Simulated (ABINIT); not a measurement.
# A GW chain in ABINIT: NaHO (R3m), part 2 of 3

Wanted: ground state, empty states, screening and self-energy for NaHO (R3m).

ABINIT 10.8.3; LDA and many-body steps on it, plane waves. Known limits of the many-body steps: not at the basis limit; coarse k mesh.

So far. Step 2 (Ground state): The gap is direct, at Γ.

## 3. Bands along the symmetry lines

Level of this step: DFT, LDA, plane waves, norm-conserving pseudopotentials (ABINIT).

The cheap functional maps the bands first; the places of the edges decide which points the dearer methods must see.

Input file run.abi:

```
acell 3*1.0 Angstrom
rprim 
  1.905653384186 1.100229494321 2.540512334809
  -1.905653384186 1.100229494321 2.540512334809
  -0.000000000000 -2.200458988704 2.540512334782
ntypat 3
znucl 11 1 8
natom 3
typat 1 2 3
xred 
  0.014030000000 0.014030000000 0.014030000000
  0.613306000000 0.613306000000 0.613306000000
  0.485869000000 0.485869000000 0.485869000000
pp_dirpath "pseudos"
pseudos "Na.upf, H.upf, O.upf"
ecut 38
iscf -2
irdden 1
kptopt 0
nkpt 59
kpt 
  0.00000000 0.00000000 0.00000000
  0.06250000 0.06250000 0.06250000
  0.12500000 0.12500000 0.12500000
  0.18750000 0.18750000 0.18750000
  0.25000000 0.25000000 0.25000000
  0.31250000 0.31250000 0.31250000
  0.37500000 0.37500000 0.37500000
  0.43750000 0.43750000 0.43750000
  0.50000000 0.50000000 0.50000000
  0.52603725 0.47396275 0.50000000
  0.55207450 0.44792550 0.50000000
  0.57811176 0.42188824 0.50000000
  0.60414901 0.39585099 0.50000000
  0.63018626 0.36981374 0.50000000
  0.65622351 0.34377649 0.50000000
  0.68226077 0.31773923 0.50000000
  0.70829802 0.29170198 0.50000000
  0.50000000 -0.29170198 0.29170198
  0.50000000 -0.25523923 0.25523923
  0.50000000 -0.21877649 0.21877649
  0.50000000 -0.18231374 0.18231374
  0.50000000 -0.14585099 0.14585099
  0.50000000 -0.10938824 0.10938824
  0.50000000 -0.07292550 0.07292550
  0.50000000 -0.03646275 0.03646275
  0.50000000 0.00000000 0.00000000
  0.43750000 0.00000000 0.00000000
  0.37500000 0.00000000 0.00000000
  0.31250000 0.00000000 0.00000000
  0.25000000 0.00000000 0.00000000
  0.18750000 0.00000000 0.00000000
  0.12500000 0.00000000 0.00000000
  0.06250000 0.00000000 0.00000000
  0.00000000 0.00000000 0.00000000
  0.04948137 -0.04948137 0.00000000
  0.09896275 -0.09896275 0.00000000
  0.14844412 -0.14844412 0.00000000
  0.19792550 -0.19792550 0.00000000
  0.24740687 -0.24740687 0.00000000
  0.29688824 -0.29688824 0.00000000
  0.34636962 -0.34636962 0.00000000
  0.39585099 -0.39585099 -0.00000000
  0.60414901 0.00000000 0.39585099
  0.59113038 0.00000000 0.40886962
  0.57811176 0.00000000 0.42188824
  0.56509313 0.00000000 0.43490687
  0.55207450 0.00000000 0.44792550
  0.53905588 0.00000000 0.46094412
  0.52603725 0.00000000 0.47396275
  0.51301863 0.00000000 0.48698137
  0.50000000 0.00000000 0.50000000
  0.43750000 0.00000000 0.43750000
  0.37500000 0.00000000 0.37500000
  0.31250000 0.00000000 0.31250000
  0.25000000 0.00000000 0.25000000
  0.18750000 0.00000000 0.18750000
  0.12500000 0.00000000 0.12500000
  0.06250000 0.00000000 0.06250000
  0.00000000 0.00000000 0.00000000
istwfk *1
nband 15
nbdbuf 2
tolwfr 1e-08
nstep 40
prtwf 0
prtvol 0
indata_prefix "in"
outdata_prefix "out"
tmpdata_prefix "tmp"
```

Started as:

```console
$ OMP_NUM_THREADS=1 mpirun -n 4 abinit run.abi > log
```

Numbers of over 12 decimals in the logs are rounded to 6 here.

Output:

```text
.Version 10.8.3 of ABINIT. v10.8.2 released Aug 2026.

 Symmetries : space group R3 m (#160); Bravais hR (rhombohedral)
[... echo of the input left out ...]
== DATASET  1 ==================================================================
-   mpi_nproc: 4, omp_nthreads: 1 (-1 if OMP is not activated)

--- !DatasetInfo
iteration_state: {dtset: 1, }
dimensions: {natom: 3, nkpt: 59, mband: 15, nsppol: 1, nspinor: 1, nspden: 1, mpw: 2432, }
cutoff_energies: {ecut:  38.0, pawecutdg:  -1.0, }
electrons: {nelect:   1.60000000E+01, charge:   0.00000000E+00, occopt:   1.00000000E+00, tsmear:   1.00000000E-02, }

 Real(R)+Recip(G) space primitive vectors, cartesian coordinates (Bohr,Bohr^-1):
 R(1)=  3.6011630  2.0791324  4.8008725  G(1)=  0.1388440  0.0801616  0.0694318
 R(2)= -3.6011630  2.0791324  4.8008725  G(2)= -0.1388440  0.0801616  0.0694318
 R(3)=  0.0000000 -4.1582648  4.8008725  G(3)=  0.0000000 -0.1603233  0.0694318
 Unit cell volume ucvol=  2.1567329E+02 bohr^3
 Angles (23,13,12)=  6.90815328E+01  6.90815328E+01  6.90815328E+01 degrees

 getcut: wavevector=  0.0000  0.0000  0.0000  ngfft=  36  36  36
         ecut(hartree)=     38.000   => boxcut(ratio)=   2.04363

--- Pseudopotential description ------------------------------------------------
- Na Generated using ONCVPSP code by D. R. Hamann
- 11.00000   9.00000  180309                  znucl, zion, pspdat
12 -1012 1 -1 1968                            pspcod,pspxc,lmax,lloc,mmax
     nproj     2     2     0
  pspatm : epsatm=    9.37365322
         --- l  ekb(1:nproj) -->
             0    2.664741   -0.674314
             1   -6.796556   -2.419774
 pspatm: atomic psp has been read  and splines computed

- H Generated using ONCVPSP code by D. R. Hamann
-  1.00000   1.00000  180309                  znucl, zion, pspdat
12 -1012 1 -1 1180                            pspcod,pspxc,lmax,lloc,mmax
     nproj     2     1     0
  pspatm : epsatm=    0.35439867
         --- l  ekb(1:nproj) -->
             0   -1.665338   -0.519510
             1   -0.275071
 pspatm: atomic psp has been read  and splines computed

- O Generated using ONCVPSP code by D. R. Hamann
-  8.00000   6.00000  201201                  znucl, zion, pspdat
12 -1012 2 -1 926                             pspcod,pspxc,lmax,lloc,mmax
     nproj     2     2     1
  pspatm : epsatm=    6.27558587
         --- l  ekb(1:nproj) -->
[...]
2   -1.033686
 pspatm: atomic psp has been read  and splines computed

--------------------------------------------------------------------------------

================================================================================
 prteigrs : about to open file out_EIG
 Non-SCF case, kpt    1 (  0.00000  0.00000  0.00000), residuals and eigenvalues=
  3.09E-09  4.49E-09  6.53E-09  1.60E-09  7.65E-09  6.53E-09  2.83E-09  5.31E-09
  2.21E-09  1.75E-09  7.84E-09  3.78E-09  6.25E-09  5.25E-09  8.24E-08
[...]
6.99E-09  2.74E-09  1.19E-09  3.90E-09  2.72E-09  3.04E-09  2.00E-08
[...]
Non-SCF case, kpt   58 (  0.06250  0.00000  0.06250), residuals and eigenvalues=
[...]
Non-SCF case, kpt   59 (  0.00000  0.00000  0.00000), residuals and eigenvalues=
[...]
-1.8105E+00 -7.9962E-01 -7.9962E-01 -7.9887E-01 -6.4460E-01 -1.4598E-01
 -2.5807E-02 -2.5807E-02  8.7194E-02  4.4655E-01  4.4655E-01  4.5892E-01
[...]
--- !ResultsGS
iteration_state: {dtset: 1, }
comment   : Summary of ground state results
lattice_vectors:
- [  3.6011630,   2.0791324,   4.8008725, ]
- [ -3.6011630,   2.0791324,   4.8008725, ]
- [ -0.0000000,  -4.1582648,   4.8008725, ]
lattice_lengths: [   6.35134,    6.35134,    6.35134, ]
lattice_angles: [ 69.082,  69.082,  69.082, ] # degrees, (23, 13, 12)
lattice_volume:   2.1567329E+02
convergence: {deltae:  0.000E+00, res2:  0.000E+00, residm:  9.995E-09, diffor:  0.000E+00, }
etotal    :  -6.27573948E+01
entropy   :   0.00000000E+00
fermie    :  -2.58065891E-02
cartesian_stress_tensor: null
pressure_GPa: null
xred      :
- [  1.4030E-02,   1.4030E-02,   1.4030E-02, Na]
- [  6.1331E-01,   6.1331E-01,   6.1331E-01,  H]
- [  4.8587E-01,   4.8587E-01,   4.8587E-01,  O]
cartesian_forces: null
force_length_stats: {min: null, max: null, mean: null, }

 Integrated electronic density in atomic spheres:
 ------------------------------------------------
 Atom  Sphere_radius  Integrated_density
[...]
================================================================================

 ----iterations are completed or convergence reached----

 Mean square residual over all n,k,spin=   40.089E-10; max=  99.948E-10
 reduced coordinates (array xred) for    3 atoms
[...]
0.613306000000      0.613306000000      0.613306000000
       0.485869000000      0.485869000000      0.485869000000

 cartesian coordinates (angstrom) at end:
    1     -0.000000    -8.7e-13     0.106930
    2     -0.000000    -3.803e-11     4.674334
    3      0.000000    -3.012e-11     3.703069
 length scales=  1.889726125908  1.889726125908  1.889726125908 bohr
              =  1.000000000000  1.000000000000  1.000000000000 angstroms
 prteigrs : about to open file out_EIG
 Eigenvalues (hartree) for nkpt=  59  k points:
 kpt#   1, nband= 15, wtk=  1.00000, kpt=  0.0000  0.0000  0.0000 (reduced coord)
[...]
kpt#   2, nband= 15, wtk=  1.00000, kpt=  0.0625  0.0625  0.0625 (reduced coord)
[...]
kpt#   3, nband= 15, wtk=  1.00000, kpt=  0.1250  0.1250  0.1250 (reduced coord)
[...]
kpt#  58, nband= 15, wtk=  1.00000, kpt=  0.0625  0.0000  0.0625 (reduced coord)
  -1.81050   -0.79974   -0.79967   -0.79896   -0.64390   -0.14807   -0.02891   -0.02704
   0.09484    0.42754    0.44791    0.46854    0.59884    0.62853    0.64019
 kpt#  59, nband= 15, wtk=  1.00000, kpt=  0.0000  0.0000  0.0000 (reduced coord)
  -1.81051   -0.79962   -0.79962   -0.79887   -0.64460   -0.14598   -0.02581   -0.02581
   0.08719    0.44655    0.44655    0.45892    0.59542    0.63627    0.63627

== END DATASET(S) ==============================================================
================================================================================

 -outvars: echo values of variables after computation  --------
            nband          15
             nkpt          59
          spgroup         160
 [... the other variables as echoed above ...]

 Calculation completed.
```

Wall time 6 s (4 MPI ranks of Arm Neoverse V2, shared host); peak memory 0.27 GiB; 24 s of CPU time.

Numbers from this step:

* gap: 3.075 eV
* k of the valence top: 0, 0, 0
* k of the conduction bottom: 0, 0, 0
* least direct gap: 3.075 eV

The gap is 3.075 eV, as in the run before at this level.

Electronic bands along the path, in eV, zero at the top of the highest filled band; v1 is the highest filled band, c1 the lowest empty one:

| point | v4 | v3 | v2 | v1 | c1 | c2 | c3 | c4 |
| --- | --- | --- | --- | --- | --- | --- | --- | --- |
| Γ | -16.84 | -3.27 | 0.00 | 0.00 | 3.07 | 12.85 | 12.85 | 13.19 |
| T | -16.31 | -5.07 | -0.53 | -0.53 | 7.00 | 9.61 | 12.93 | 12.93 |
| H2 | -16.40 | -4.54 | -0.91 | -0.77 | 8.13 | 9.94 | 10.30 | 12.34 |
| jump to H0 | -16.40 | -4.54 | -0.91 | -0.77 | 8.13 | 9.94 | 10.30 | 12.34 |
| L | -16.50 | -4.06 | -1.34 | -0.10 | 6.18 | 8.92 | 13.59 | 14.61 |
| Γ | -16.84 | -3.27 | 0.00 | 0.00 | 3.07 | 12.85 | 12.85 | 13.19 |
| S0 | -16.46 | -4.32 | -1.04 | -0.62 | 7.75 | 9.44 | 9.99 | 13.67 |
| jump to S2 | -16.46 | -4.32 | -1.04 | -0.62 | 7.75 | 9.44 | 9.99 | 13.67 |
| F | -16.46 | -4.44 | -0.77 | -0.68 | 7.90 | 8.79 | 10.01 | 13.63 |
| Γ | -16.84 | -3.27 | 0.00 | 0.00 | 3.07 | 12.85 | 12.85 | 13.19 |

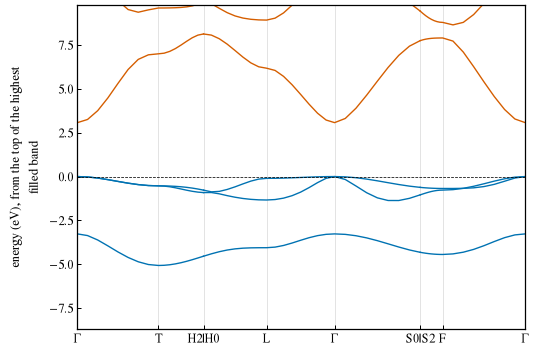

Electronic bands along the path; lines of filled and empty bands in two colours.

## 4. Empty states on the mesh, 4×4×4 mesh, 25 bands

The sums over transitions need many empty states on a uniform mesh; this step solves for them.

Input file run.abi:

```
acell 3*1.0 Angstrom
rprim 
  1.905653384186 1.100229494321 2.540512334809
  -1.905653384186 1.100229494321 2.540512334809
  -0.000000000000 -2.200458988704 2.540512334782
ntypat 3
znucl 11 1 8
natom 3
typat 1 2 3
xred 
  0.014030000000 0.014030000000 0.014030000000
  0.613306000000 0.613306000000 0.613306000000
  0.485869000000 0.485869000000 0.485869000000
pp_dirpath "pseudos"
pseudos "Na.upf, H.upf, O.upf"
ecut 38
ngkpt 4 4 4
nshiftk 1
shiftk 0 0 0
kptopt 1
chksymbreak 0
iscf -2
irdden 1
istwfk *1
nband 25
nbdbuf 4
tolwfr 1e-09
nstep 60
prtvol 0
indata_prefix "in"
outdata_prefix "out"
tmpdata_prefix "tmp"
```

Output:

```text
.Version 10.8.3 of ABINIT. v10.8.2 released Aug 2026.

 Symmetries : space group R3 m (#160); Bravais hR (rhombohedral)
[... echo of the input left out ...]
== DATASET  1 ==================================================================
-   mpi_nproc: 4, omp_nthreads: 1 (-1 if OMP is not activated)

--- !DatasetInfo
iteration_state: {dtset: 1, }
dimensions: {natom: 3, nkpt: 13, mband: 25, nsppol: 1, nspinor: 1, nspden: 1, mpw: 2428, }
cutoff_energies: {ecut:  38.0, pawecutdg:  -1.0, }
electrons: {nelect:   1.60000000E+01, charge:   0.00000000E+00, occopt:   1.00000000E+00, tsmear:   1.00000000E-02, }

 Real(R)+Recip(G) space primitive vectors, cartesian coordinates (Bohr,Bohr^-1):
 R(1)=  3.6011630  2.0791324  4.8008725  G(1)=  0.1388440  0.0801616  0.0694318
 R(2)= -3.6011630  2.0791324  4.8008725  G(2)= -0.1388440  0.0801616  0.0694318
 R(3)=  0.0000000 -4.1582648  4.8008725  G(3)=  0.0000000 -0.1603233  0.0694318
 Unit cell volume ucvol=  2.1567329E+02 bohr^3
 Angles (23,13,12)=  6.90815328E+01  6.90815328E+01  6.90815328E+01 degrees

 getcut: wavevector=  0.0000  0.0000  0.0000  ngfft=  36  36  36
         ecut(hartree)=     38.000   => boxcut(ratio)=   2.04363

--- Pseudopotential description ------------------------------------------------
- Na Generated using ONCVPSP code by D. R. Hamann
- 11.00000   9.00000  180309                  znucl, zion, pspdat
12 -1012 1 -1 1968                            pspcod,pspxc,lmax,lloc,mmax
     nproj     2     2     0
  pspatm : epsatm=    9.37365322
         --- l  ekb(1:nproj) -->
             0    2.664741   -0.674314
             1   -6.796556   -2.419774
 pspatm: atomic psp has been read  and splines computed

- H Generated using ONCVPSP code by D. R. Hamann
-  1.00000   1.00000  180309                  znucl, zion, pspdat
12 -1012 1 -1 1180                            pspcod,pspxc,lmax,lloc,mmax
     nproj     2     1     0
  pspatm : epsatm=    0.35439867
         --- l  ekb(1:nproj) -->
             0   -1.665338   -0.519510
             1   -0.275071
 pspatm: atomic psp has been read  and splines computed

- O Generated using ONCVPSP code by D. R. Hamann
-  8.00000   6.00000  201201                  znucl, zion, pspdat
12 -1012 2 -1 926                             pspcod,pspxc,lmax,lloc,mmax
     nproj     2     2     1
  pspatm : epsatm=    6.27558587
         --- l  ekb(1:nproj) -->
[...]
2   -1.033686
 pspatm: atomic psp has been read  and splines computed

--------------------------------------------------------------------------------

================================================================================
 prteigrs : about to open file out_EIG
 Non-SCF case, kpt    1 (  0.00000  0.00000  0.00000), residuals and eigenvalues=
  2.06E-10  3.31E-10  7.87E-10  5.61E-11  3.96E-10  6.91E-11  1.43E-10  7.76E-10
  1.91E-10  2.08E-10  8.84E-10  7.17E-10  3.75E-10  2.39E-10  5.40E-10  1.18E-10
  3.24E-10  5.60E-10  8.24E-11  2.55E-10  7.17E-10  4.28E-10  5.33E-09  1.05E-06
  8.51E-06
 -1.8105E+00 -7.9962E-01 -7.9962E-01 -7.9887E-01 -6.4460E-01 -1.4598E-01
 -2.5807E-02 -2.5807E-02  8.7194E-02  4.4655E-01  4.4655E-01  4.5892E-01
  5.9542E-01  6.3627E-01  6.3627E-01  7.0792E-01  7.0792E-01  8.2733E-01
  9.4200E-01  9.4200E-01  9.4787E-01  1.0656E+00  1.2688E+00  1.2688E+00
  1.2902E+00
 prteigrs : prtvol=0 or 1, do not print more k-points.

--- !ResultsGS
iteration_state: {dtset: 1, }
comment   : Summary of ground state results
lattice_vectors:
- [  3.6011630,   2.0791324,   4.8008725, ]
- [ -3.6011630,   2.0791324,   4.8008725, ]
- [ -0.0000000,  -4.1582648,   4.8008725, ]
lattice_lengths: [   6.35134,    6.35134,    6.35134, ]
lattice_angles: [ 69.082,  69.082,  69.082, ] # degrees, (23, 13, 12)
lattice_volume:   2.1567329E+02
convergence: {deltae:  0.000E+00, res2:  0.000E+00, residm:  9.855E-10, diffor:  0.000E+00, }
etotal    :  -6.27573948E+01
entropy   :   0.00000000E+00
fermie    :  -2.58065891E-02
cartesian_stress_tensor: null
pressure_GPa: null
xred      :
- [  1.4030E-02,   1.4030E-02,   1.4030E-02, Na]
- [  6.1331E-01,   6.1331E-01,   6.1331E-01,  H]
- [  4.8587E-01,   4.8587E-01,   4.8587E-01,  O]
cartesian_forces: null
force_length_stats: {min: null, max: null, mean: null, }

 Integrated electronic density in atomic spheres:
 ------------------------------------------------
 Atom  Sphere_radius  Integrated_density
[...]
================================================================================

 ----iterations are completed or convergence reached----

 Mean square residual over all n,k,spin=   36.562E-11; max=  98.548E-11
 reduced coordinates (array xred) for    3 atoms
[...]
0.613306000000      0.613306000000      0.613306000000
       0.485869000000      0.485869000000      0.485869000000

 cartesian coordinates (angstrom) at end:
    1     -0.000000    -8.7e-13     0.106930
    2     -0.000000    -3.803e-11     4.674334
    3      0.000000    -3.012e-11     3.703069
 length scales=  1.889726125908  1.889726125908  1.889726125908 bohr
              =  1.000000000000  1.000000000000  1.000000000000 angstroms
 prteigrs : about to open file out_EIG
 Eigenvalues (hartree) for nkpt=  13  k points:
 kpt#   1, nband= 25, wtk=  0.01563, kpt=  0.0000  0.0000  0.0000 (reduced coord)
  -1.81051   -0.79962   -0.79962   -0.79887   -0.64460   -0.14598   -0.02581   -0.02581
   0.08719    0.44655    0.44655    0.45892    0.59542    0.63627    0.63627    0.70792
   0.70792    0.82733    0.94200    0.94200    0.94787    1.06558    1.26880    1.26880
   1.29021
 prteigrs : prtvol=0 or 1, do not print more k-points.

== END DATASET(S) ==============================================================
================================================================================

 -outvars: echo values of variables after computation  --------
            nband          25
             nkpt          13
          spgroup         160
 [... the other variables as echoed above ...]

 Calculation completed.
```

Elapsed: 3.7 s, on 4 MPI ranks; peak memory 0.25 GiB; 15 s of CPU time.

Numbers from this step:

```
gap                                                           : 3.075 eV
k of the valence top                                          : 0, 0, 0
k of the conduction bottom                                    : 0, 0, 0
least direct gap                                              : 3.075 eV
k points computed                                             : 13
lowest point of the top converged band, above the valence top : 26.50 eV
```

On this mesh the gap is 3.075 eV.

## 5. Screening, 4×4×4 mesh, 21 bands, screening to 87.1 eV

The RPA dielectric matrix is built and inverted for each q.

This step: RPA screening on LDA, plane waves, norm-conserving pseudopotentials.

Changes to run.abi since step 4:

```diff
@@ -21,10 +21,11 @@
 chksymbreak 0
-iscf -2
-irdden 1
 istwfk *1
-nband 25
-nbdbuf 4
-tolwfr 1e-09
-nstep 60
-prtvol 0
+occopt 1
+irdwfk 1
+optdriver 3
+nband 21
+ecuteps 3.2
+inclvkb 2
+awtr 1
+symchi 1
 indata_prefix "in"
```

Output:

```text
.Version 10.8.3 of ABINIT. v10.8.2 released Aug 2026.

 Symmetries : space group R3 m (#160); Bravais hR (rhombohedral)
[... echo of the input left out ...]
== DATASET  1 ==================================================================
-   mpi_nproc: 4, omp_nthreads: 1 (-1 if OMP is not activated)

--- !DatasetInfo
iteration_state: {dtset: 1, }
dimensions: {natom: 3, nkpt: 13, mband: 21, nsppol: 1, nspinor: 1, nspden: 1, mpw: 2428, }
cutoff_energies: {ecut:  38.0, pawecutdg:  -1.0, }
electrons: {nelect:   1.60000000E+01, charge:   0.00000000E+00, occopt:   1.00000000E+00, tsmear:   1.00000000E-02, }

 SCREENING: Calculation of the susceptibility and dielectric matrices

 Based on a program developped by R.W. Godby, V. Olevano, G. Onida, and L. Reining.
 Incorporated in ABINIT by V. Olevano, G.-M. Rignanese, and M. Torrent.
.Using double precision arithmetic ; gwpc =  8

[... cell and pseudopotentials left out ...]
--------------------------------------------------------------------------------

 ==== K-mesh for the wavefunctions ====
 Number of points in the irreducible wedge :    13
[... list of points left out ...]
 Together with  6 symmetry operations and time-reversal symmetry
 yields    64 points in the full Brillouin Zone.

 ==== Q-mesh for the screening function ====
 Number of points in the irreducible wedge :    13
[... list of points left out ...]
 Together with  6 symmetry operations and time-reversal symmetry
 yields    64 points in the full Brillouin Zone.

 setmesh: FFT mesh size selected  =    24x   24x   24
          total number of points  =        13824

 vcoul_init : cutoff-mode = AUXILIARY_FUNCTION
 q-points for optical limit:   1
     1)      0.000010    0.000020    0.000030

- screening: taking advantage of time-reversal symmetry
- Maximum band index for partially occupied states nbvw = 8
- Remaining bands to be divided among processors   nbcw = 13
- Number of bands treated by each node ~3

 Number of electrons calculated from density =   16.0000; Expected =   16.0000
 average of density, n =  0.074186
 r_s =    1.4764
 omega_plasma =   26.2735 [eV]

 calculating chi0 at frequencies [eV] :
  1    0.000000E+00    0.000000E+00
  2    0.000000E+00    2.627347E+01

--------------------------------------------------------------------------------
  q-point number  1        q = ( 0.000000, 0.000000, 0.000000) [r.l.u.]
--------------------------------------------------------------------------------
[... chi0 elements left out ...]
 For q-point:  0.000010 0.000020 0.000030
  dielectric constant =   2.3403
  dielectric constant without local fields =   2.5317

  Average fulfillment of the sum rule on Im[epsilon] for q-point    1 :     17.10  [%]
[... wings left out ...]
  q-point number  2        q = ( 0.250000, 0.000000, 0.000000) [r.l.u.]
--------------------------------------------------------------------------------
[... chi0 elements left out ...]
  Average fulfillment of the sum rule on Im[epsilon] for q-point    2 :     33.78  [%]

 [... 11 further q-points ...]
```

Run time: 4.6 s. Hardware: 4 MPI ranks; peak memory 0.42 GiB.

Numbers from this step:

```yaml
eps_infinity_with_local_fields_on_this_mesh_along_the_program_s_q_direction: 2.340
the_same_without_local_fields: 2.532
plasma_frequency: 26.27 eV
plane_waves_in_the_screening_matrix: 57
```

Local fields lower ε∞ by 8 %. On a Γ-centred mesh this coarse the value itself is usually too large, while a short band sum pulls it down.

(Continued in part 3 of 3.)

[Paths, hosts, dates, memory and timing lines, banners, echoed tables and standing remarks are left out of the program output.]

[Logs are printed without paths, hosts, clocks, repeated set-up lines and the standing remarks that a program may print on its own settings, such as how far it seeks lower states.]

[Runs of the session that timed out or met a known fault of the program may be left out.]

[Hosts, paths, dates, database ids (printed as entryN), source tags and the programs' standing remarks are cut or masked in the printed files.]

[G0W0 gaps are taken among the corrected bands and points alone; a level outside them can change the order at an edge.]

[Where the unnamed code stands beside ABINIT at settings called matched, ABINIT's density can come from a denser mesh and the files from another edition; pairs whose starting gaps differed by over 0.03 eV were left out, so agreement reads better than it is.]
